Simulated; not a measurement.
# Polarisability and absorbance of two-dimensional CdHClO

Wanted: the polarisability per area and the absorbance of a CdHClO sheet.

Calculated with an electronic-structure code; DFT, PBE, plane-wave PAW, default files, scalar-relativistic, independent-particle optical response without local fields.

## (1) The starting structure

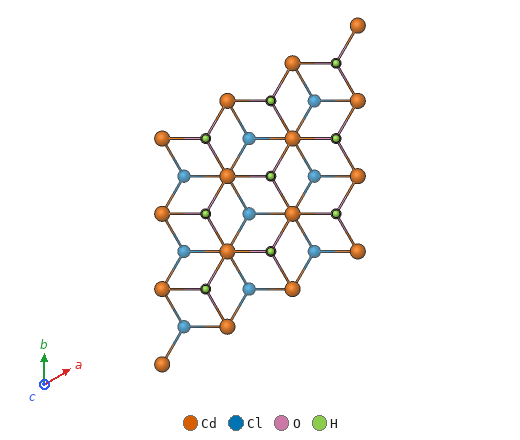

The starting structure, seen from above (cadmium orange, chlorine blue, oxygen pink, hydrogen green). 3×3×1 cells are drawn. Some periodic images of atoms are drawn too.

The cell holds 4 atoms: 1 Cd, 1 Cl, 1 O and 1 H. Its edges and angles: a = 3.665 Å, b = 3.665 Å, c = 30.689 Å, α = 90.0°, β = 90.0°, γ = 60.0°. It derives from CdHClO. One layer cut from layered CdHClO. Vacuum lies along c. The height across the vacuum is the one that the program set for its solve, not the one typed.

## (2) Relaxation

The structure was built or cut out here, so it is relaxed before any spectrum is computed.

This step: DFT, PBE, plane-wave PAW, default files, scalar-relativistic, relaxation.

Contents of input.yaml:

```yaml
crystal:
  lattice:
    - [3.6648, 0.0, 0.0]
    - [1.8324, 3.1738099, 0.0]
    - [0.0, 0.0, 19.44460935]
  atoms:
    - { symbol: Cd, position: [0.0, 0.0, 0.49803225] }
    - { symbol: Cl, position: [0.33333333, 0.33333333, 0.41142508] }
    - { symbol: O, position: [0.66666667, 0.66666667, 0.54080181] }
    - { symbol: H, position: [0.66666667, 0.66666667, 0.58857492] }
  periodic: [true, true, false]
kpoints:
  mp_grid: { grid: [8, 8, 1] }
scf:
  occupations: { method: fermi_dirac, width: 0.05 }
hamiltonian:
  xc: pbe
  pseudopotentials: { kind: paw }
output:
  forces: true
  stress: true
relax:
  f_tol: 0.02
  max_steps: 50
  cell: {}
```

On the command line:

```bash
dft run input.yaml --threads 4 --pin off --max-ram 8192MiB --backend cpu --events-out ev --progress --plain --runs-dir out
```

Numbers of over 12 decimals in the logs are rounded to 6 here.

Log:

```text
Warning: crystal.periodic: the lattice vector that does not repeat stood 0.000° off the slab's normal, 19.445 Å along it as the deck builds it. The run solves the slab on a vector along the normal, 30.689 Å long, with every atom where it was (on the deck's vector they left 16.00 Å outside them, and the widest stretch free of ions among them is 1.68 Å). A fractional position that the run reports is one of the run's ce [...]
crystal.periodic: the lattice vector that does not repeat stood 0.000° off the slab's normal, 19.445 Å along it as the deck builds it. The run solves the slab on a vector along the normal, 30.689 Å long, with every atom where it was (on the deck's vector they left 16.00 Å outside them, and the widest stretch free of ions among them is 1.68 Å). A fractional position that the run reports is one of the run's cell, which [...]
Engine: dft, x86_64-unknown-linux-gnu
Pseudopotentials: kind: paw
Pseudopotential: Cd, paw, valence charge 20, recommended cutoff 420 eV (normal), Cd.paw
Pseudopotential: Cl, paw, valence charge 7, recommended cutoff 420 eV (normal), Cl.paw
Pseudopotential: O, paw, valence charge 6, recommended cutoff 420 eV (normal), O.paw
Pseudopotential: H, paw, valence charge 1, recommended cutoff 420 eV (normal), H.paw
Functional definition: PBE
  parameter kappa = 0.804
  parameter beta = 0.066725
  exchange = pbe_x(kappa = kappa, mu = beta*pi^2/3)
  correlation = pbe_c(beta = beta)
Crystal: 4 atoms, lattice volume = 356.958 Å³
Basis set: ecut = 420 eV, 6943 PW (Γ), exchange–correlation on 50×50×432 points (8 copies of the dense FFT grid, shifted against one another)
Bands: 21, of which v1, the nominal top of the filled ones, is band 17 counted from 1 (16 counted from 0)
Symmetry: 6 space group operations
Space group: P3m1 (ITA 156), of the structure as read, at distance tolerance 7.1e-5 Å
k-points: 10 of 64 (time reversal used)
Non-local potential: Cd, projectors of the file, l = 0: 3, l = 1: 2, l = 2: 2, l = 3: 1
Non-local potential: Cl, projectors of the file, l = 0: 2, l = 1: 2, l = 2: 2
Non-local potential: O, projectors of the file, l = 0: 2, l = 1: 2, l = 2: 1
Non-local potential: H, projectors of the file, l = 0: 2, l = 1: 1
PAW form: soft (Blöchl's): semilocal exchange-correlation on the pseudo side does not see the compensation charge
PAW one-centre angular grid: Cd, 590 points (default); XC on 64 Gauss nodes
PAW one-centre angular grid: Cl, 110 points (default); XC on 64 Gauss nodes
PAW one-centre angular grid: O, 110 points (default); XC on 64 Gauss nodes
PAW one-centre angular grid: H, 110 points (default); XC on 64 Gauss nodes
Initial density: superposition of atomic densities (neutral atoms: chi_scale 0, normalization atom), corrected by the library's trained network
Initial wavefunctions: pseudopotential atomic-orbital guess
Functional: x = pbe(κ = 0.804, μ = 0.219515), c = pbe(β = 0.066725)
SCF iter   1: F=—  HF=-9918.664792 eV  |F-HF|=—  |Δ(HF+E_count)|=         —  Δρ=1.37e-3  dr2=9.85e-3  ethr=1.77e-3  ⟨swp⟩=11.3  Hψ=1466  notcnv=0
preconditioner: auto → Resta (q_TF=auto, 1.844 Å⁻¹)  ε∞=1.8  [insulator: Δε(μ)=1.331 eV  Ē_g=11.378 eV  σ=0.050 eV  W_gap=1.00  n_scr=18 (ndim 8)  ℏωp=10.0 eV  f_vac=0.802  D(μ)=0.00/eV (n_scr^D=0)  ε∞_Penn≈1.8  vacuum switching on, ρ_ref=9.4e-3 e/Å³]
SCF iter   2: F=—  HF=-9918.663298 eV  |F-HF|=—  |Δ(HF+E_count)|=   1.49e-3  Δρ=7.01e-4  dr2=2.69e-3  ethr=2.90e-5  ⟨swp⟩=3.2  Hψ=596  notcnv=0
SCF iter   3: F=—  HF=-9918.663373 eV  |F-HF|=—  |Δ(HF+E_count)|=   7.54e-5  Δρ=4.80e-4  dr2=1.59e-3  ethr=7.91e-6  ⟨swp⟩=2.3  Hψ=371  notcnv=0
SCF iter   4: F=—  HF=-9918.663097 eV  |F-HF|=—  |Δ(HF+E_count)|=   2.76e-4  Δρ=1.32e-4  dr2=6.80e-5  ethr=4.67e-6  ⟨swp⟩=3.3  Hψ=420  notcnv=0
SCF iter   5: F=—  HF=-9918.663143 eV  |F-HF|=—  |Δ(HF+E_count)|=   4.60e-5  Δρ=3.97e-5  dr2=5.05e-6  ethr=2.00e-7  ⟨swp⟩=3.0  Hψ=378  notcnv=0
SCF iter   6: F=—  HF=-9918.663145 eV  |F-HF|=—  |Δ(HF+E_count)|=   2.08e-6  Δρ=1.84e-5  dr2=1.03e-6  ethr=1.48e-8  ⟨swp⟩=2.7  Hψ=398  notcnv=0
SCF iter   7: F=-9918.663146 eV  HF=-9918.663146 eV  |F-HF|=4.44e-8  |Δ(HF+E_count)|=   1.09e-6  Δρ=4.41e-6  dr2=6.94e-8  ethr=2.94e-10  ⟨swp⟩=5.2  Hψ=1116  notcnv=0
SCF 1 converged in 7 iterations: F = -9918.663146 eV  dr2 = 6.94e-8
  greatest PAW one-centre occupation: 1.000 electrons in one spin orbital (limit 2), on the Cd atom at site 0 (counted from 0), in its partial waves of l = 0
relax step   1: F+E_penalty+E_count = -9918.66314646 eV  Δ(F+E_penalty+E_count) = +0.000e0 eV  max|allowed force component| = 2.452e0 eV/Å  Δτ_max = 0.0000 Å  P = +1.991 N/m  Ω = 356.958 Å³  fix = [c, alpha, beta]  reactions: c +0.000 N/m  (7 SCF iters, dr2 threshold 1.00e-7 eV, accepted)
Crystal: 4 atoms, lattice volume = 360.690 Å³
Basis set: ecut = 420 eV, 7051 PW (Γ), exchange–correlation on 50×50×432 points (8 copies of the dense FFT grid, shifted against one another)
Initial density: handed on by an earlier stage of this run
Initial wavefunctions: those handed on with the density
iter 1 solved again at ethr=1.59e-3 eV; its pass at ethr=3.10e-3 eV (dr2=5.42e-1 eV) is discarded
SCF iter   1: F=—  HF=-9919.026310 eV  |F-HF|=—  |Δ(HF+E_count)|=         —  Δρ=8.77e-3  dr2=5.53e-1  ethr=1.59e-3  ⟨swp⟩=1.5  Hψ=1462  notcnv=0
preconditioner: auto → none  [insulator: Δε(μ)=1.472 eV  Ē_g=11.038 eV  σ=0.050 eV  W_gap=1.00  n_scr=16 (ndim 8)  ℏωp=10.0 eV  f_vac=0.804  D(μ)=0.00/eV (n_scr^D=0)  ε∞_Penn≈1.8]
SCF iter   2: F=—  HF=-9919.003021 eV  |F-HF|=—  |Δ(HF+E_count)|=   2.33e-2  Δρ=5.72e-3  dr2=4.65e-1  ethr=1.59e-3  ⟨swp⟩=6.5  Hψ=846  notcnv=0  defer=1
SCF iter   3: F=—  HF=-9918.891403 eV  |F-HF|=—  |Δ(HF+E_count)|=   1.12e-1  Δρ=2.83e-3  dr2=1.22e-2  ethr=1.37e-3  ⟨swp⟩=4.5  Hψ=500  notcnv=0
SCF iter   4: F=—  HF=-9918.892464 eV  |F-HF|=—  |Δ(HF+E_count)|=   1.06e-3  Δρ=1.45e-3  dr2=4.14e-3  ethr=3.59e-5  ⟨swp⟩=3.0  Hψ=455  notcnv=0
SCF iter   5: F=—  HF=-9918.892295 eV  |F-HF|=—  |Δ(HF+E_count)|=   1.69e-4  Δρ=4.24e-4  dr2=3.31e-4  ethr=1.22e-5  ⟨swp⟩=2.0  Hψ=338  notcnv=0
SCF iter   6: F=—  HF=-9918.892421 eV  |F-HF|=—  |Δ(HF+E_count)|=   1.26e-4  Δρ=1.45e-4  dr2=5.50e-5  ethr=9.74e-7  ⟨swp⟩=3.5  Hψ=432  notcnv=0
SCF iter   7: F=—  HF=-9918.892423 eV  |F-HF|=—  |Δ(HF+E_count)|=   1.94e-6  Δρ=3.78e-5  dr2=4.50e-6  ethr=1.62e-7  ⟨swp⟩=2.4  Hψ=354  notcnv=0
SCF iter   8: F=—  HF=-9918.892423 eV  |F-HF|=—  |Δ(HF+E_count)|=   4.01e-7  Δρ=9.57e-6  dr2=6.41e-7  ethr=1.32e-8  ⟨swp⟩=3.0  Hψ=398  notcnv=0
[...]
Crystal: 4 atoms, lattice volume = 364.739 Å³
Basis set: ecut = 420 eV, 7147 PW (Γ), exchange–correlation on 50×50×432 points (8 copies of the dense FFT grid, shifted against one another)
iter 1 solved again at ethr=5.39e-5 eV; its pass at ethr=3.10e-3 eV (dr2=1.83e-2 eV) is discarded
SCF iter   1: F=—  HF=-9918.906851 eV  |F-HF|=—  |Δ(HF+E_count)|=         —  Δρ=1.56e-3  dr2=1.85e-2  ethr=5.39e-5  ⟨swp⟩=2.3  Hψ=1350  notcnv=0
preconditioner: auto → none  [insulator: Δε(μ)=2.682 eV  Ē_g=11.764 eV  σ=0.050 eV  W_gap=1.00  n_scr=16 (ndim 8)  ℏωp=9.9 eV  f_vac=0.805  D(μ)=0.00/eV (n_scr^D=0)  ε∞_Penn≈1.7]
SCF iter   2: F=—  HF=-9918.906550 eV  |F-HF|=—  |Δ(HF+E_count)|=   3.01e-4  Δρ=1.56e-3  dr2=2.05e-2  ethr=5.39e-5  ⟨swp⟩=3.5  Hψ=503  notcnv=0
SCF iter   3: F=—  HF=-9918.902057 eV  |F-HF|=—  |Δ(HF+E_count)|=   4.49e-3  Δρ=4.39e-4  dr2=2.97e-4  ethr=5.39e-5  ⟨swp⟩=2.5  Hψ=391  notcnv=0
SCF iter   4: F=—  HF=-9918.902272 eV  |F-HF|=—  |Δ(HF+E_count)|=   2.15e-4  Δρ=1.76e-4  dr2=6.65e-5  ethr=8.72e-7  ⟨swp⟩=3.1  Hψ=442  notcnv=0
SCF iter   5: F=—  HF=-9918.902270 eV  |F-HF|=—  |Δ(HF+E_count)|=   1.83e-6  Δρ=6.19e-5  dr2=5.06e-6  ethr=1.96e-7  ⟨swp⟩=2.8  Hψ=345  notcnv=0
SCF iter   6: F=—  HF=-9918.902272 eV  |F-HF|=—  |Δ(HF+E_count)|=   1.80e-6  Δρ=1.42e-5  dr2=9.24e-7  ethr=1.49e-8  ⟨swp⟩=3.3  Hψ=484  notcnv=0
SCF iter   7: F=-9918.902272 eV  HF=-9918.902272 eV  |F-HF|=4.62e-8  |Δ(HF+E_count)|=   1.81e-7  Δρ=5.67e-6  dr2=9.77e-8  ethr=1.18e-9  ⟨swp⟩=6.1  Hψ=903  notcnv=0
SCF 3 converged in 7 iterations: F = -9918.902272 eV  dr2 = 9.77e-8
relax step   3: F+E_penalty+E_count = -9918.90227169 eV  Δ(F+E_penalty+E_count) = -9.848e-3 eV  max|allowed force component| = 1.193e-1 eV/Å  Δτ_max = 0.0269 Å  P = +0.209 N/m  Ω = 364.739 Å³  energy of the carried Pulay correction = -2.576e-3 eV  fix = [c, alpha, beta]  reactions: c +0.000 N/m  (7 SCF iters, dr2 threshold 4.00e-7 eV, accepted)
[...]
relax step   4: F+E_penalty+E_count = -9918.90233500 eV  Δ(F+E_penalty+E_count) = -6.331e-5 eV  max|allowed force component| = 1.751e-2 eV/Å  Δτ_max = 0.0093 Å  P = +0.092 N/m  Ω = 366.844 Å³  energy of the carried Pulay correction = -3.263e-3 eV  fix = [c, alpha, beta]  reactions: c +0.000 N/m  (6 SCF iters, dr2 threshold 4.00e-7 eV, accepted)
[...]
relax step   5: F+E_penalty+E_count = -9918.90217414 eV  Δ(F+E_penalty+E_count) = +1.609e-4 eV  max|allowed force component| = 1.518e-2 eV/Å  Δτ_max = 0.0012 Å  P = +0.004 N/m  Ω = 367.611 Å³  energy of the carried Pulay correction = -3.513e-3 eV  fix = [c, alpha, beta]  reactions: c +0.000 N/m  (6 SCF iters, dr2 threshold 1.17e-8 eV, accepted)
[...]
relax step   6: F+E_penalty+E_count = -9918.90634161 eV  Δ(F+E_penalty+E_count) = -4.167e-3 eV  max|allowed force component| = 1.672e-2 eV/Å  Δτ_max = 0.0000 Å  P = +0.060 N/m  Ω = 367.611 Å³  fix = [c, alpha, beta]  reactions: c +0.000 N/m  stress off target by 5.96e-2 N/m on what of the cell is left free  SCF on the basis re-selected at this cell (its energy is not comparable with the rows above)  (8 SCF iters)
[...]
relax step   7: F+E_penalty+E_count = -9918.90611936 eV  Δ(F+E_penalty+E_count) = +2.222e-4 eV  max|allowed force component| = 4.441e-3 eV/Å  Δτ_max = 0.0034 Å  P = +0.004 N/m  Ω = 368.482 Å³  energy of the carried Pulay correction = -2.834e-4 eV  fix = [c, alpha, beta]  reactions: c +0.000 N/m  (6 SCF iters, dr2 threshold 4.92e-9 eV, accepted)
iter 1 solved again at ethr=2.08e-6 eV; its pass at ethr=3.10e-3 eV (dr2=7.09e-4 eV) is discarded
SCF iter   1: F=—  HF=-9918.906120 eV  |F-HF|=—  |Δ(HF+E_count)|=         —  Δρ=1.37e-5  dr2=4.87e-8  ethr=2.08e-6  ⟨swp⟩=4.0  Hψ=2087  notcnv=0
eigensolver tolerance schedule: the retry pair's looser diagonalisation over-reported the residual by 14551.69 of it (diagonalisation noise at an unbounded share of the residual, at the tolerance the schedule requests for it); recorded, not acted on — ethr = c·dr2/N_el stays at c = 1.0e-1
preconditioner: auto → none  [insulator: Δε(μ)=2.563 eV  Ē_g=11.626 eV  σ=0.050 eV  W_gap=1.00  n_scr=16 (ndim 8)  ℏωp=9.9 eV  f_vac=0.805  D(μ)=0.00/eV (n_scr^D=0)  ε∞_Penn≈1.7]
SCF iter   2: F=—  HF=-9918.906336 eV  |F-HF|=—  |Δ(HF+E_count)|=   2.16e-4  Δρ=6.74e-6  dr2=2.87e-8  ethr=1.43e-10  ⟨swp⟩=4.9  Hψ=704  notcnv=0
SCF iter   3: F=—  HF=-9918.906377 eV  |F-HF|=—  |Δ(HF+E_count)|=   4.09e-5  Δρ=3.94e-6  dr2=6.79e-9  ethr=8.45e-11  ⟨swp⟩=2.7  Hψ=362  notcnv=0
SCF iter   4: F=—  HF=-9918.906402 eV  |F-HF|=—  |Δ(HF+E_count)|=   2.56e-5  Δρ=1.88e-6  dr2=3.80e-9  ethr=2.00e-11  ⟨swp⟩=3.5  Hψ=415  notcnv=0
SCF iter   5: F=—  HF=-9918.906413 eV  |F-HF|=—  |Δ(HF+E_count)|=   1.08e-5  Δρ=5.59e-7  dr2=3.23e-10  ethr=1.12e-11  ⟨swp⟩=2.4  Hψ=343  notcnv=0
SCF iter   6: F=—  HF=-9918.906415 eV  |F-HF|=—  |Δ(HF+E_count)|=   1.85e-6  Δρ=2.00e-7  dr2=7.55e-11  ethr=1.00e-12  ⟨swp⟩=2.8  Hψ=354  notcnv=0
SCF iter   7: F=-9918.906415 eV  HF=-9918.906415 eV  |F-HF|=8.51e-8  |Δ(HF+E_count)|=   3.87e-7  Δρ=7.23e-8  dr2=9.30e-12  ethr=1.00e-12  ⟨swp⟩=9.0  Hψ=1229  notcnv=0
SCF 8 converged in 7 iterations: F = -9918.906415 eV  dr2 = 9.30e-12
relax step   8: F+E_penalty+E_count = -9918.90641547 eV  Δ(F+E_penalty+E_count) = -2.961e-4 eV  max|allowed force component| = 4.604e-3 eV/Å  Δτ_max = 0.0000 Å  P = +0.006 N/m  Ω = 368.482 Å³  fix = [c, alpha, beta]  reactions: c +0.000 N/m  stress off target by 6.14e-3 N/m on what of the cell is left free  SCF on the basis re-selected at this cell (its energy is not comparable with the rows above)  (7 SCF iters)
basis re-selected at this cell: Δ(F+E_penalty+E_count) = -2.961e-4 eV, ΔP = +0.002 N/m vs the last step (what re-selecting the basis moved, of the pressure what is left beyond the Pulay correction that the steps carried, after the strain that the cell walked since its last selection, with what the two solves' SCF thresholds leave and, on support functions, any second-order correction that the steps lacked; it is no m [...]
SCF converged after 7 iterations
Free energy (F): -9918.906415 eV
Harris-Foulkes:  -9918.906415 eV  (|F-HF|=8.51e-8)
Internal energy: -9918.906415 eV  (E = F + TS)
E sigma→0 (E₀):  -9918.906415 eV
Fermi energy:    -4.849330 eV
--- Per-component energies (eV) ---
  E_band       = -922.904901
  E_kinetic    = 853.585379
  E_local      = -61104.833774  (includes V_loc(G=0)·N_el)
  E_nonlocal   = 114.108859
  E_hartree    = 30119.117233
  E_xc         = -364.974554
  E_vxc        = -447.110234  (∫ρ·V_xc dr)
  E_paw        = -4903.380592  (= ΣΔE_a)
  E_vpaw       = -576.891284  (= ΣTr[D̂ρ^β])
  E_aug_tail   = 0.001286  (compensation charges beyond the density's cutoff)
  E_ewald      = 25367.469750
  E_smearing   = -0.000000  (= −TS)
  E_closure    = -0.000000  (closes the sum)
  Σ components = -9918.906415   (vs F -9918.906415, Δ=0.00e0)
--- Forces (eV/Å), atoms counted from 1 ---
  atom   1  Cd    -0.00000000     0.00000000     0.00054069
  atom   2  Cl     0.00000000     0.00000000    -0.00140574
  atom   3  O      0.00000000    -0.00000000     0.00460458
  atom   4  H     -0.00000000    -0.00000000    -0.00373841
  max |Σ_I F_I| component: 1.12e-6 eV/Å
--- 2D stress c σ (N/m, compression-positive) ---
        0.006142      -0.000000      -0.000000
       -0.000000       0.006142      -0.000000
       -0.000000      -0.000000       0.000000
  P = ½ c Tr σ = 0.0061 N/m
--- Relaxed structure (6 steps of the walk, 6 accepted, 2 SCFs on fresh bases) ---
  F+E_penalty+E_count = -9918.90641547 eV   max|allowed force component| = 4.604e-3 eV/Å   (the final SCF, on the basis selected at the relaxed cell)
  cell:  # Å, volume = 368.4818 Å³
    - [3.723487, 0, 0]
    - [1.861743, 3.224634, 0]
    - [0, 0, 30.689219]
  atoms:
    - { symbol: Cd, position: [6.0213922465375174e-18, 4.9150498451543675e-17, 0.310482] }
    - { symbol: Cl, position: [0.333333, 0.333333, 0.261037] }
    - { symbol: O, position: [0.666667, 0.666667, 0.344326] }
    - { symbol: H, position: [0.666667, 0.666667, 0.375955] }
```

Wall time 16 s (4 threads of Intel Xeon Platinum 8259CL at 2.50GHz (Skylake/Cascade Lake), shared host); peak memory 0.68 GiB.

With the open boundary the program solves in a cell lengthened to 30.7 Å along the normal; volumes below are of that cell.

The steps of the relaxation:

| step | energy less that of the first step (eV) | largest force component (eV/Å) | volume (Å³) |
| --- | --- | --- | --- |
| 1 | 0.0000 | 2.4522 | 356.96 |
| 2 | -0.2293 | 0.5373 | 360.69 |
| 3 | -0.2391 | 0.1193 | 364.74 |
| 4 | -0.2392 | 0.0175 | 366.84 |
| 5 | -0.2390 | 0.0152 | 367.61 |
| 6* | -0.2432 | 0.0167 | 367.61 |
| 7 | -0.2430 | 0.0044 | 368.48 |
| 8* | -0.2433 | 0.0046 | 368.48 |

Relaxation steps marked * repeat the geometry before them on a plane-wave basis chosen anew for their cell, so energy and pressure can jump there.

Forces are held to the 6 operations that the run works with; a distortion that breaks them can't arise in this run.

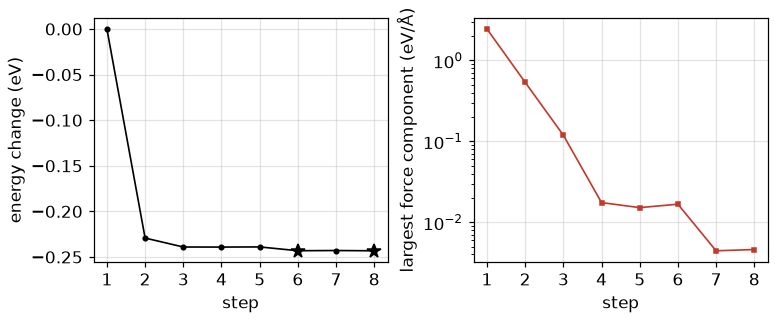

Energy and largest force along the relaxation. Stars mark steps on a basis chosen anew.

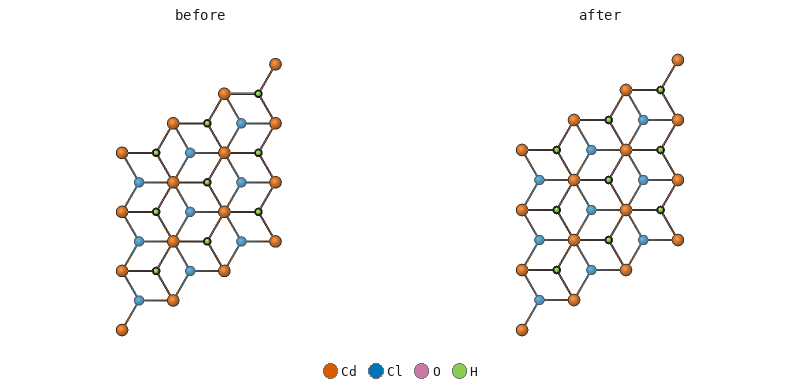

The structure before and after the relaxation, drawn at the same scale.

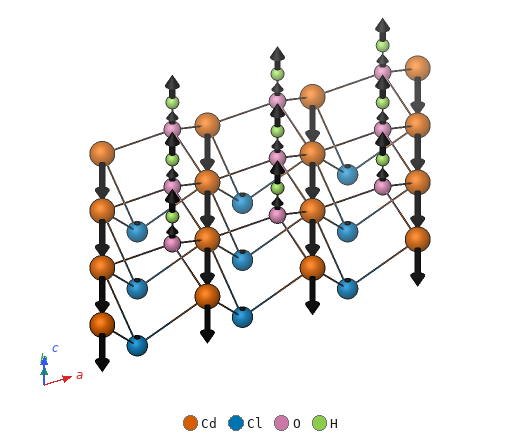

Displacements in the relaxation, exaggerated, measured against the changing cell; the longest in the cell stands for 0.16 Å. 3×3×1 cells are drawn. Some periodic images of atoms are drawn too.

| cell as run | before | after | change |
| --- | --- | --- | --- |
| a (Å) | 3.665 | 3.723 | +1.6 % |
| b (Å) | 3.665 | 3.723 | +1.6 % |

The atoms that moved most (Å, along periodic axes as changes of fractional coordinates times the final cell, across vacuum about the mean position):

| atom | dx | dy | dz | length |
| --- | --- | --- | --- | --- |
| Cd1 | 0.000 | 0.000 | -0.156 | 0.156 |
| H4 | 0.000 | 0.000 | 0.093 | 0.093 |
| O3 | 0.000 | 0.000 | 0.051 | 0.051 |
| Cl2 | 0.000 | 0.000 | 0.011 | 0.011 |

Final coordinates:

```xyz
4
Lattice="3.7235 0.0000 0.0000 1.8617 3.2246 0.0000 0.0000 0.0000 30.6892" Properties=species:S:1:pos:R:3
Cd    0.0000    0.0000    9.5284
Cl    1.8617    1.0749    8.0110
O     3.7235    2.1498   10.5671
H     3.7235    2.1498   11.5378
```

The relaxation ends with a largest force component of 0.0046 eV/Å.

(Continued in part 2 of 2.)

[Logs are printed without paths, hosts, clocks, repeated set-up lines and the standing remarks that a program may print on its own settings, such as how far it seeks lower states.]

[Hosts, paths, dates, database ids (printed as entryN), source tags and the programs' standing remarks are cut or masked in the printed files.]
